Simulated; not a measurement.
## V_Mg-Te_S in MgSc2S4 (Fd-3m), charge +1

One charge state (+1) of a complex in MgSc2S4 (Fd-3m), run in a cell of 56 host atoms with 1 site emptied and Te put on another atom's site.

Calculated with an electronic-structure code; plane-wave PAW DFT, PBEsol; relaxation and single points of a defect supercell at fixed charge in a uniform background.

## Step 1: Starting point

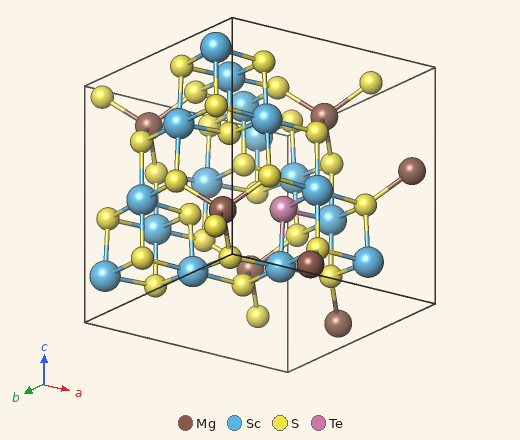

Start, viewed from a free direction; magnesium brown, scandium blue, sulfur yellow, tellurium pink.

The cell holds 55 atoms: 7 Mg, 16 Sc, 31 S and 1 Te. Cell: a = 10.581 Å, b = 10.581 Å, c = 10.581 Å, α = 90.0°, β = 90.0°, γ = 90.0°. It derives from MgSc2S4 (space group Fd-3m). Nearest the centre at fractional (0.317, 0.683, 0.683): Te25 at 1.22 Å, S53 at 3.07 Å, S41 at 3.07 Å, S37 at 3.07 Å, Sc17 at 3.38 Å, Sc11 at 3.38 Å, Sc12 at 3.38 Å, S29 at 3.91 Å. The cell carries charge +1.

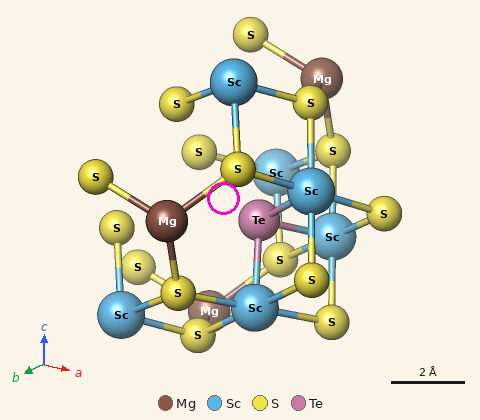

The atoms within 5 Å of the centre. A ring marks the centre wherever it is empty.

The host's dielectric constants go in as inputs: 6.61 for the electrons alone, 15.67 with the ions, from a response run on this crystal (DFPT, PBEsol) at that run's own cell.

The cell's shortest repeat is 10.6 Å.

The run is spin-polarised, with the moment locked to 1 μB.

## Step 2: Geometry, PBEsol

Each atom starts 0.05 Å or so off its site in a random direction: a symmetric start keeps its symmetry, and would miss off-centre moves and Jahn–Teller distortions. Forces are taken at one point at (¼, ¼, ¼). The cell holds 1 electron fewer than the neutral one, with a uniform background that keeps it neutral on the whole. The electron count is odd, so at least one spin is unpaired; this run locks the moment at 1 μB.

File qp1_M1.relax/input.yaml:

```yaml
crystal:
  lattice:
    - [10.58071308, 0.0, 0.0]
    - [0.0, 10.58071308, 0.0]
    - [0.0, 0.0, 10.58071308]
  atoms:
    - { symbol: Mg, position: [0.0, 0.0, 0.0] }
    - { symbol: Mg, position: [0.0, 0.5, 0.5] }
    - { symbol: Mg, position: [0.5, 0.0, 0.5] }
    - { symbol: Mg, position: [0.5, 0.5, 0.0] }
    - { symbol: Mg, position: [0.25, 0.25, 0.25] }
    - { symbol: Mg, position: [0.75, 0.25, 0.75] }
    - { symbol: Mg, position: [0.75, 0.75, 0.25] }
    - { symbol: Sc, position: [0.125, 0.125, 0.625] }
    - { symbol: Sc, position: [0.125, 0.625, 0.125] }
    - { symbol: Sc, position: [0.625, 0.125, 0.125] }
    - { symbol: Sc, position: [0.625, 0.625, 0.625] }
    - { symbol: Sc, position: [0.375, 0.375, 0.625] }
    - { symbol: Sc, position: [0.375, 0.875, 0.125] }
    - { symbol: Sc, position: [0.875, 0.375, 0.125] }
    - { symbol: Sc, position: [0.875, 0.875, 0.625] }
    - { symbol: Sc, position: [0.375, 0.125, 0.875] }
    - { symbol: Sc, position: [0.375, 0.625, 0.375] }
    - { symbol: Sc, position: [0.875, 0.125, 0.375] }
    - { symbol: Sc, position: [0.875, 0.625, 0.875] }
    - { symbol: Sc, position: [0.125, 0.375, 0.875] }
    - { symbol: Sc, position: [0.125, 0.875, 0.375] }
    - { symbol: Sc, position: [0.625, 0.375, 0.375] }
    - { symbol: Sc, position: [0.625, 0.875, 0.875] }
    - { symbol: S, position: [0.38308278, 0.11691722, 0.11691722] }
    - { symbol: Te, position: [0.38308278, 0.61691722, 0.61691722] }
    - { symbol: S, position: [0.88308278, 0.11691722, 0.61691722] }
    - { symbol: S, position: [0.88308278, 0.61691722, 0.11691722] }
    - { symbol: S, position: [0.36691722, 0.36691722, 0.86691722] }
    - { symbol: S, position: [0.36691722, 0.86691722, 0.36691722] }
    - { symbol: S, position: [0.86691722, 0.36691722, 0.36691722] }
    - { symbol: S, position: [0.86691722, 0.86691722, 0.86691722] }
    - { symbol: S, position: [0.36691722, 0.13308278, 0.63308278] }
    - { symbol: S, position: [0.36691722, 0.63308278, 0.13308278] }
    - { symbol: S, position: [0.86691722, 0.13308278, 0.13308278] }
    - { symbol: S, position: [0.86691722, 0.63308278, 0.63308278] }
    - { symbol: S, position: [0.11691722, 0.11691722, 0.38308278] }
    - { symbol: S, position: [0.11691722, 0.61691722, 0.88308278] }
    - { symbol: S, position: [0.61691722, 0.11691722, 0.88308278] }
    - { symbol: S, position: [0.61691722, 0.61691722, 0.38308278] }
    - { symbol: S, position: [0.38308278, 0.38308278, 0.38308278] }
    - { symbol: S, position: [0.38308278, 0.88308278, 0.88308278] }
    - { symbol: S, position: [0.88308278, 0.38308278, 0.88308278] }
    - { symbol: S, position: [0.88308278, 0.88308278, 0.38308278] }
    - { symbol: S, position: [0.13308278, 0.36691722, 0.63308278] }
    - { symbol: S, position: [0.13308278, 0.86691722, 0.13308278] }
    - { symbol: S, position: [0.63308278, 0.36691722, 0.13308278] }
    - { symbol: S, position: [0.63308278, 0.86691722, 0.63308278] }
    - { symbol: S, position: [0.13308278, 0.13308278, 0.86691722] }
    - { symbol: S, position: [0.13308278, 0.63308278, 0.36691722] }
    - { symbol: S, position: [0.63308278, 0.13308278, 0.36691722] }
    - { symbol: S, position: [0.63308278, 0.63308278, 0.86691722] }
    - { symbol: S, position: [0.11691722, 0.38308278, 0.11691722] }
    - { symbol: S, position: [0.11691722, 0.88308278, 0.61691722] }
    - { symbol: S, position: [0.61691722, 0.38308278, 0.61691722] }
    - { symbol: S, position: [0.61691722, 0.88308278, 0.11691722] }
  host:
    repeats: [1, 1, 1]
    atoms:
      - { symbol: Mg, position: [0.0, 0.0, 0.0] }
      - { symbol: Mg, position: [0.0, 0.5, 0.5] }
      # ... 54 more atoms of the perfect host
total_charge: 1
basis:
  ecutwfc: 420
  xc_grid: 2
hamiltonian:
  xc: pbesol
kpoints:
  mp_grid: { grid: [1, 1, 1], shift: [0.25, 0.25, 0.25] }
magnetization:
  spin_polarized: true
  initial_magnetization: 1
  spin_locking: { lock_magnetization: hard }
scf:
  occupations: { method: fixed }
  max_iter: 80
output:
  forces: true
  charged_corrections:
    epsilon: 6.61
    static_epsilon: 15.67
    defect_position: [0.316541, 0.683459, 0.683459]
relax:
  f_tol: 0.02
  max_steps: 80
  random_displacement: { amplitude: 0.05, seed: 4467 }
checkpoint:
  write: "../qp1_M1.relax.run"
  compress: false
  write_wavefunctions: true
  write_every: 100000
```

On the command line:

```
$ dft run input.yaml --threads 4 --pin off --max-ram 14131MiB --backend cpu --events-out ev --progress --plain --runs-dir out
```

Numbers of over 12 decimals in the logs are rounded to 6 here.

The program printed:

```text
[... repeated set-up lines and file paths are left out, and long positions are rounded to six places ...]
Engine: dft, x86_64-unknown-linux-gnu
Pseudopotentials: kind: paw
Pseudopotential: Mg, paw, valence charge 10, recommended cutoff 420 eV (normal), Mg.paw
Pseudopotential: Sc, paw, valence charge 11, recommended cutoff 420 eV (normal), Sc.paw
Pseudopotential: S, paw, valence charge 6, recommended cutoff 420 eV (normal), S.paw
Pseudopotential: Te, paw, valence charge 16, recommended cutoff 420 eV (normal), Te.paw
Functional definition: PBEsol
  exchange = pbesol_x
  correlation = pbesol_c
Crystal: 55 atoms, lattice volume = 1184.527 Å³
Basis set: ecut = 420 eV, 23031 PW (Γ), exchange–correlation on 144×144×144 points (8 copies of the dense FFT grid, shifted against one another)
Bands: 279, of which v1, the nominal top of the filled ones, is band 224 counted from 1 (223 counted from 0)
Symmetry: 1 space group operations
k-points: 1
Non-local potential: Mg, projectors of the file, l = 0: 3, l = 1: 2, l = 2: 1
Non-local potential: Sc, projectors of the file, l = 0: 3, l = 1: 2, l = 2: 3, l = 3: 1
Non-local potential: S, projectors of the file, l = 0: 2, l = 1: 2, l = 2: 2
Non-local potential: Te, projectors of the file, l = 0: 2, l = 1: 2, l = 2: 2, l = 3: 2
PAW form: soft (Blöchl's): semilocal exchange-correlation on the pseudo side does not see the compensation charge
PAW frozen core: Mg, regenerated for the run's functional, and the local potential with it (the file was generated under x = pbe(κ = 0.804, μ = 0.219515), c = pbe(β = 0.066725))
PAW frozen core: Sc, regenerated for the run's functional, and the local potential with it (the file was generated under x = pbe(κ = 0.804, μ = 0.219515), c = pbe(β = 0.066725))
PAW frozen core: S, regenerated for the run's functional, and the local potential with it (the file was generated under x = pbe(κ = 0.804, μ = 0.219515), c = pbe(β = 0.066725))
PAW frozen core: Te, regenerated for the run's functional, and the local potential with it (the file was generated under x = pbe(κ = 0.804, μ = 0.219515), c = pbe(β = 0.066725))
PAW one-centre angular grid: Mg, 110 points (default); XC on 64 Gauss nodes
PAW one-centre angular grid: Sc, 590 points (default); XC on 64 Gauss nodes
PAW one-centre angular grid: S, 110 points (default); XC on 64 Gauss nodes
PAW one-centre angular grid: Te, 590 points (default); XC on 64 Gauss nodes
Initial density: superposition of atomic densities (chi_scale 0.1, normalization cell, long waves kept (reshape's long-wave potential 0.13 eV rms))
Starting moments: Σ|m| = 1 μB on 55 of 55 sites
Initial wavefunctions: pseudopotential atomic-orbital guess
Functional: x = pbesol(κ = 0.804, μ = 0.123457), c = pbesol(β = 0.046)
SCF iter   1: F=—  HF=-81611.470375 eV  |F-HF|=—  |Δ(HF+E_count)|=         —  Δρ=2.31e-2 (↑2.22e-2 ↓2.31e-2)  dr2=6.40e1  dr2_m=1.65e-2  M=1.000 μB ∫|m|=1.010 μB  β_m=0.30  ethr=3.10e-3  ⟨swp⟩=4.0  Hψ=1706  notcnv=0  defer=104
preconditioner: auto → Resta (q_TF=auto, 2.319 Å⁻¹)  ε∞=7.3  [insulator: Δε(μ)=0.138 eV  Ē_g=6.817 eV  n_scr=250 (ndim 8)  ℏωp=17.2 eV  f_vac=0.001  ε∞_Penn≈7.3]
spin=Collinear: Resta preconditioning applied to the charge; magnetization (m = ρ↑ − ρ↓) channel mixes plain (no charge-response kernel on spin).
SCF iter   2: F=—  HF=-81603.635967 eV  |F-HF|=—  |Δ(HF+E_count)|=    7.83e0  Δρ=1.32e-2 (↑1.28e-2 ↓1.32e-2)  dr2=1.83e1  dr2_m=1.24e-2  M=1.000 μB ∫|m|=1.017 μB  β_m=0.43  ethr=3.10e-3  ⟨swp⟩=3.0  Hψ=792  notcnv=0  defer=105
SCF iter   3: F=—  HF=-81600.562526 eV  |F-HF|=—  |Δ(HF+E_count)|=    3.07e0  Δρ=6.67e-3 (↑6.62e-3 ↓6.67e-3)  dr2=5.09e0  dr2_m=9.38e-3  M=1.000 μB ∫|m|=1.044 μB  β_m=0.50  ethr=3.10e-3  ⟨swp⟩=2.5  Hψ=652  notcnv=0  defer=105
SCF iter   4: F=—  HF=-81599.999306 eV  |F-HF|=—  |Δ(HF+E_count)|=   5.63e-1  Δρ=3.29e-3 (↑3.29e-3 ↓3.15e-3)  dr2=1.09e0  dr2_m=7.07e-3  M=1.000 μB ∫|m|=1.070 μB  β_m=0.51  ethr=1.14e-3  ⟨swp⟩=2.5  Hψ=784  notcnv=0  defer=105
SCF iter   5: F=—  HF=-81599.923775 eV  |F-HF|=—  |Δ(HF+E_count)|=   7.55e-2  Δρ=1.58e-3 (↑1.58e-3 ↓1.45e-3)  dr2=1.72e-1  dr2_m=1.70e-3  M=1.000 μB ∫|m|=1.087 μB  β_m=0.65  ethr=2.44e-4  ⟨swp⟩=2.5  Hψ=656  notcnv=0  defer=107
SCF iter   6: F=—  HF=-81599.943244 eV  |F-HF|=—  |Δ(HF+E_count)|=   1.95e-2  Δρ=7.75e-4 (↑7.20e-4 ↓7.75e-4)  dr2=4.39e-2  dr2_m=7.22e-4  M=1.000 μB ∫|m|=1.100 μB  β_m=0.70  ethr=3.84e-5  ⟨swp⟩=3.0  Hψ=661  notcnv=0  defer=107
SCF iter   7: F=—  HF=-81599.959003 eV  |F-HF|=—  |Δ(HF+E_count)|=   1.58e-2  Δρ=5.03e-4 (↑5.03e-4 ↓3.12e-4)  dr2=1.24e-2  dr2_m=4.04e-4  M=1.000 μB ∫|m|=1.111 μB  β_m=0.75  ethr=9.83e-6  ⟨swp⟩=3.0  Hψ=659  notcnv=0  defer=107
SCF iter   8: F=—  HF=-81599.962973 eV  |F-HF|=—  |Δ(HF+E_count)|=   3.97e-3  Δρ=1.42e-4 (↑1.28e-4 ↓1.42e-4)  dr2=1.56e-3  dr2_m=1.15e-5  M=1.000 μB ∫|m|=1.115 μB  β_m=0.84  ethr=2.77e-6  ⟨swp⟩=2.0  Hψ=653  notcnv=0  defer=107
SCF iter   9: F=—  HF=-81599.965238 eV  |F-HF|=—  |Δ(HF+E_count)|=   2.26e-3  Δρ=5.87e-5 (↑5.87e-5 ↓5.69e-5)  dr2=3.25e-4  dr2_m=5.99e-6  M=1.000 μB ∫|m|=1.116 μB  β_m=0.84  ethr=3.50e-7  ⟨swp⟩=2.0  Hψ=755  notcnv=0  defer=105
SCF iter  10: F=—  HF=-81599.965369 eV  |F-HF|=—  |Δ(HF+E_count)|=   1.31e-4  Δρ=3.50e-5 (↑3.33e-5 ↓3.50e-5)  dr2=1.52e-4  dr2_m=1.29e-6  M=1.000 μB ∫|m|=1.116 μB  β_m=0.73  ethr=7.27e-8  ⟨swp⟩=2.0  Hψ=653  notcnv=0  defer=106
SCF iter  11: F=—  HF=-81599.965369 eV  |F-HF|=—  |Δ(HF+E_count)|=   5.64e-8  Δρ=1.40e-5 (↑1.40e-5 ↓1.11e-5)  dr2=5.82e-6  dr2_m=7.26e-7  M=1.000 μB ∫|m|=1.116 μB  β_m=0.85  ethr=2.24e-9  ⟨swp⟩=2.0  Hψ=1621  notcnv=0
SCF iter  12: F=—  HF=-81599.965378 eV  |F-HF|=—  |Δ(HF+E_count)|=   8.26e-6  Δρ=6.08e-6 (↑5.46e-6 ↓6.08e-6)  dr2=1.67e-6  dr2_m=1.65e-7  M=1.000 μB ∫|m|=1.116 μB  β_m=0.92  ethr=1.30e-9  ⟨swp⟩=3.0  Hψ=1291  notcnv=0
SCF iter  13: F=—  HF=-81599.965378 eV  |F-HF|=—  |Δ(HF+E_count)|=   7.65e-7  Δρ=4.24e-6 (↑4.24e-6 ↓2.00e-6)  dr2=5.24e-7  dr2_m=6.10e-8  M=1.000 μB ∫|m|=1.116 μB  β_m=0.94  ethr=3.73e-10  ⟨swp⟩=3.0  Hψ=1209  notcnv=0
SCF iter  14: F=-81599.965378 eV  HF=-81599.965378 eV  |F-HF|=4.35e-8  |Δ(HF+E_count)|=   6.01e-8  Δρ=1.50e-6 (↑1.50e-6 ↓7.78e-7)  dr2=7.56e-8  dr2_m=8.95e-9  M=1.000 μB ∫|m|=1.116 μB  ethr=1.17e-10  ⟨swp⟩=3.0  Hψ=1083  notcnv=0
SCF 1 converged in 14 iterations: F = -81599.965378 eV  dr2 = 7.56e-8
  greatest PAW one-centre occupation: 1.000 electrons in one spin orbital (limit 2), on the Mg atom at site 1 (counted from 0), in its partial waves of l = 0
[...]
relax step  20: F+E_penalty+E_count = -81602.50207793 eV  Δ(F+E_penalty+E_count) = -3.983e-3 eV  max|allowed force component| = 4.116e-2 eV/Å  Δτ_max = 0.1037 Å  (8 SCF iters, accepted)
relax step  21: F+E_penalty+E_count = -81602.51146533 eV  Δ(F+E_penalty+E_count) = -9.387e-3 eV  max|allowed force component| = 8.145e-2 eV/Å  Δτ_max = 0.1969 Å  (7 SCF iters, dr2 threshold 1.69e-6 eV, accepted)
relax step  22: F+E_penalty+E_count = -81602.50524977 eV  Δ(F+E_penalty+E_count) = +6.216e-3 eV  max|allowed force component| = 1.430e-1 eV/Å  Δτ_max = 0.1950 Å  (6 SCF iters, dr2 threshold 6.63e-6 eV, rejected (line search))
relax step  23: F+E_penalty+E_count = -81602.51125908 eV  Δ(F+E_penalty+E_count) = +2.062e-4 eV  max|allowed force component| = 1.357e-1 eV/Å  Δτ_max = 0.0928 Å  (8 SCF iters, rejected (line search))
relax step  24: F+E_penalty+E_count = -81602.51852293 eV  Δ(F+E_penalty+E_count) = -7.058e-3 eV  max|allowed force component| = 2.830e-2 eV/Å  Δτ_max = 0.0450 Å  (8 SCF iters, accepted)
relax step  25: F+E_penalty+E_count = -81602.51939248 eV  Δ(F+E_penalty+E_count) = -8.696e-4 eV  max|allowed force component| = 2.134e-2 eV/Å  Δτ_max = 0.0563 Å  (7 SCF iters, accepted)
SCF iter   1: F=—  HF=-81602.518838 eV  |F-HF|=—  |Δ(HF+E_count)|=         —  Δρ=1.02e-4 (↑8.95e-5 ↓1.02e-4)  dr2=3.52e-4  dr2_m=1.11e-5  M=1.000 μB ∫|m|=1.056 μB  β_m=0.30  ethr=8.75e-7  ⟨swp⟩=5.0  Hψ=1135  notcnv=0  defer=107
SCF iter   2: F=—  HF=-81602.518824 eV  |F-HF|=—  |Δ(HF+E_count)|=   1.35e-5  Δρ=7.21e-5 (↑6.26e-5 ↓7.21e-5)  dr2=1.52e-4  dr2_m=5.99e-6  M=1.000 μB ∫|m|=1.056 μB  β_m=0.60  ethr=7.88e-8  ⟨swp⟩=1.5  Hψ=691  notcnv=0  defer=100
SCF iter   3: F=—  HF=-81602.518802 eV  |F-HF|=—  |Δ(HF+E_count)|=   2.22e-5  Δρ=1.33e-5 (↑1.14e-5 ↓1.33e-5)  dr2=6.28e-6  dr2_m=2.46e-7  M=1.000 μB ∫|m|=1.056 μB  β_m=0.69  ethr=3.40e-8  ⟨swp⟩=2.0  Hψ=821  notcnv=0  defer=96
SCF iter   4: F=—  HF=-81602.519718 eV  |F-HF|=—  |Δ(HF+E_count)|=   9.15e-4  Δρ=3.39e-6 (↑3.16e-6 ↓3.39e-6)  dr2=7.80e-7  dr2_m=8.13e-9  M=1.000 μB ∫|m|=1.056 μB  β_m=0.76  ethr=1.40e-9  ⟨swp⟩=2.5  Hψ=861  notcnv=0  defer=96
SCF iter   5: F=—  HF=-81602.519718 eV  |F-HF|=—  |Δ(HF+E_count)|=   1.19e-7  Δρ=1.23e-6 (↑1.16e-6 ↓1.23e-6)  dr2=1.10e-7  dr2_m=6.27e-10  M=1.000 μB ∫|m|=1.056 μB  β_m=0.87  ethr=1.75e-10  ⟨swp⟩=2.0  Hψ=887  notcnv=0  defer=96
SCF iter   6: F=-81602.519718 eV  HF=-81602.519718 eV  |F-HF|=3.20e-9  |Δ(HF+E_count)|=   3.44e-8  Δρ=4.55e-7 (↑4.50e-7 ↓4.55e-7)  dr2=1.94e-8  dr2_m=7.31e-11  M=1.000 μB ∫|m|=1.056 μB  ethr=2.24e-11  ⟨swp⟩=3.5  Hψ=1416  notcnv=0
SCF 26 converged in 6 iterations: F = -81602.519718 eV  dr2 = 1.94e-8
relax step  26: F+E_penalty+E_count = -81602.51971769 eV  Δ(F+E_penalty+E_count) = -3.252e-4 eV  max|allowed force component| = 7.384e-3 eV/Å  Δτ_max = 0.0082 Å  (6 SCF iters, accepted)
NSCF: frozen V_eff on 1 k-points
the band table was solved once a step of the walk had ended and its energy, with any forces and stress, was formed, with the checks that follow a solve (2348 applications of the Hamiltonian). They found nothing against the state; [...]
SCF converged after 6 iterations
Stability checked in part: among states of this total moment the steps that led to this state did not find it unstable. No probe was made; neither looks for a lower state of another moment (fixed_total_moment; see scf.lower_state_search)
Magnetization: 1.0000 μB (224.0000 up, 223.0000 down)
Absolute magnetization: 1.0593 μB (∫|ρ↑−ρ↓|, with the PAW one-centre terms)
Spin contamination: 0.0020 ħ² per cell (⟨S²⟩ above its minimum at these occupations)
Per-site moments (μB) at R_I (Å): [(0.000126994, 1.000340), (0.000728578, 1.006066), (0.000206419, 0.999237), [... 52 left out ...]
Free energy (F): -81602.519718 eV
Harris-Foulkes:  -81602.519718 eV  (|F-HF|=3.20e-9)
Internal energy: -81602.519718 eV  (E = F + TS)
E sigma→0 (E₀):  -81602.519718 eV
Fermi energy:    6.772291 (↑ 6.772291, ↓ 6.294758) eV
--- Per-component energies (eV) ---
  E_band       = -5770.699740
  E_kinetic    = 8227.810442
  E_local      = -33335.191000  (includes V_loc(G=0)·N_el)
  E_nonlocal   = 2543.532609
  E_hartree    = 12256.215333
  E_xc         = -4985.345708
  E_vxc        = -5166.549190  (∫ρ·V_xc dr)
  E_paw        = -39560.594254  (= ΣΔE_a)
  E_vpaw       = -2552.732245  (= ΣTr[D̂ρ^β])
  E_aug_tail   = 0.000003  (compensation charges beyond the density's cutoff)
  E_ewald      = -26753.718824
  E_core_change = 4.771680  (= ΣΔE_core)
  E_smearing   = -0.000000  (= −TS)
  E_closure    = 0.000000  (closes the sum)
  E_deformation_potential = 13.486126  (in the stress; not in F)
  Σ components = -81602.519718   (vs F -81602.519718, Δ=0.00e0)
--- Forces (eV/Å), atoms counted from 1 ---
  atom   1  Mg     0.00271076    -0.00223721    -0.00077036
  atom   2  Mg    -0.00644568    -0.00390676    -0.00156949
  [... 8 atoms left out ...]
  atom  11  Sc    -0.00119225     0.00138711    -0.00133457
  atom  12  Sc     0.00738291    -0.00205617     0.00353487
  [... 4 atoms left out ...]
  atom  17  Sc    -0.00290061     0.00027901     0.00148499
  [... 7 atoms left out ...]
  atom  25  Te    -0.00056158     0.00441288    -0.00324576
  [... 3 atoms left out ...]
  atom  29  S      0.00050761    -0.00126850     0.00043490
  [... 7 atoms left out ...]
  atom  37  S     -0.00192121    -0.00036616     0.00210901
  [... 3 atoms left out ...]
  atom  41  S     -0.00118856     0.00146900     0.00120254
  [... 2 atoms left out ...]
  atom  44  S      0.00163981    -0.00057020    -0.00021522
  [... 2 atoms left out ...]
  atom  47  S     -0.00033569     0.00175152     0.00068148
  [... 5 atoms left out ...]
  atom  53  S     -0.00167076     0.00011969    -0.00128753
  [... 2 atoms left out ...]
  max |Σ_I F_I| component: 7.05e-5 eV/Å
--- Charged-cell corrections in eV (Makov–Payne, q = +1.000 e, ε = 15.670) ---
  F (periodic)     = -81602.519718  (uncorrected; the corrections below are reported, never added to it)
  E_corr1          = +0.123209  (monopole, q²α_M/2εL)
  F Makov-Payne    = -81602.396509  (F + E_corr1; no measured alignment; for a localised charge, not one spread in a band: unchecked)
  no potential alignment in this run, which stands beside a crystal: run the host's input off dft write-host-input, and read the two finished runs by dft place-levels (neither reads a slab, a wire or a sheet, whose cell leaves a vacuum)
--- Band table (eV) ---
  k-point 0 ↑: bands = ["-68.4680", "-68.4626", "-68.4558", "-68.4494", [... 271 left out ...] "10.0187", "10.0457", "10.0872", "10.1111"]
  k-point 0 ↓: bands = ["-68.4678", "-68.4623", "-68.4557", "-68.4485", [... 271 left out ...] "10.0398", "10.0547", "10.0939", "10.1313"]
--- Relaxed structure (26 steps of the walk, 24 accepted, 0 SCFs on fresh bases) ---
  F+E_penalty+E_count = -81602.51971769 eV   max|allowed force component| = 7.384e-3 eV/Å
  atoms:
    - { symbol: Mg, position: [-0.001992, -0.000326, -0.002592] }
    - { symbol: Mg, position: [0.017261, 0.501717, 0.502324] }
    [... 8 atoms left out ...]
    - { symbol: Sc, position: [0.649758, 0.624163, 0.627863] }
    - { symbol: Sc, position: [0.383430, 0.339781, 0.627123] }
    [... 4 atoms left out ...]
    - { symbol: Sc, position: [0.372780, 0.627586, 0.351781] }
    [... 7 atoms left out ...]
    - { symbol: Te, position: [0.226729, 0.672717, 0.648959] }
    [... 3 atoms left out ...]
    - { symbol: S, position: [0.366020, 0.864403, 0.362659] }
    [... 7 atoms left out ...]
    - { symbol: S, position: [0.118076, 0.608758, 0.876948] }
    [... 3 atoms left out ...]
    - { symbol: S, position: [0.387176, 0.881278, 0.882776] }
    [... 2 atoms left out ...]
    - { symbol: S, position: [0.145781, 0.360932, 0.634447] }
    [... 2 atoms left out ...]
    - { symbol: S, position: [0.634617, 0.860829, 0.633309] }
    [... 5 atoms left out ...]
    - { symbol: S, position: [0.122806, 0.873163, 0.607876] }
    [... 2 atoms left out ...]
```

The job ended after 31 min (4 threads of AMD EPYC 7571, shared host; peak memory 3.6 GiB; 2 h of CPU time).

(Part 1 of 2 ends here.)

[Logs are printed without paths, hosts, clocks, repeated set-up lines and the standing remarks that a program may print on its own settings, such as how far it seeks lower states.]

[Hosts, paths, dates, database ids (printed as entryN), source tags and the programs' standing remarks are cut or masked in the printed files.]

[A defect's name tells the site on which it was built; relaxed atoms can leave that site.]

[For some hosts the program warned that the k-mesh of the response run may be too coarse for force constants and the static dielectric constant; such warnings are not shown here.]
